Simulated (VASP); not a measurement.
# Excitons in the absorption of BaTiO₃

BaTiO₃ (space group Pm3̄m, No. 221); a = 4.006 Å. VASP solved the Bethe–Salpeter equation on G₀W₀ levels that start from LDA, with 6 filled and 5 empty bands. The dashed curve leaves the interaction of electron and hole out. All lines were widened by a Gaussian of 0.65 eV.

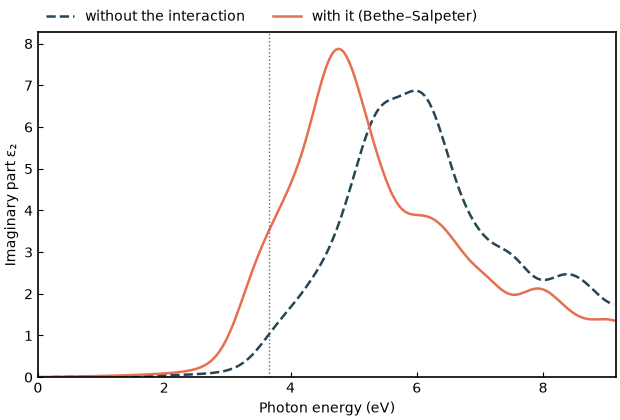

The dotted line marks the smallest vertical gap on the mesh, 3.65 eV. The run's lowest bright exciton lies at 3.36 eV, 0.29 eV below that gap: an electron and a hole bound to each other. The wide lines of the plot merge it with its neighbours. The interaction adds strength to the first part of the spectrum. The tallest peak lies at 4.8 eV with the interaction and at 6.0 eV without.

On a mesh of 6 × 6 × 6 k-points a binding energy isn't settled, but the trend is clear. Only the bands nearest the gap take part, so both curves lack strength, most of all at high energy. Spin–orbit coupling isn't included. As a pure bulk crystal this form is stable only at raised temperature.

Unless a measurement is named, the values are calculated.

Wall times in the study that this comes from, which may hold more runs than are used here (VASP, LDA, BaTiO3, 5 atoms, k-mesh 6×6×6, cutoff 440 eV), all on 8 MPI ranks of AMD EPYC 7R43 (Zen 3), shared host:

| run | bands | screening cutoff | runs | wall time |
| --- | --- | --- | --- | --- |
| SCF and bands | – | – | 1 | 32 s |
| empty bands | – | – | 1 | 36 s |
| ALGO = BSE | 152 | 100 eV | 2 | 43 s to 2.4 min each |

Each time is that of one step. Some steps read the files of earlier runs, which need not all be listed here.
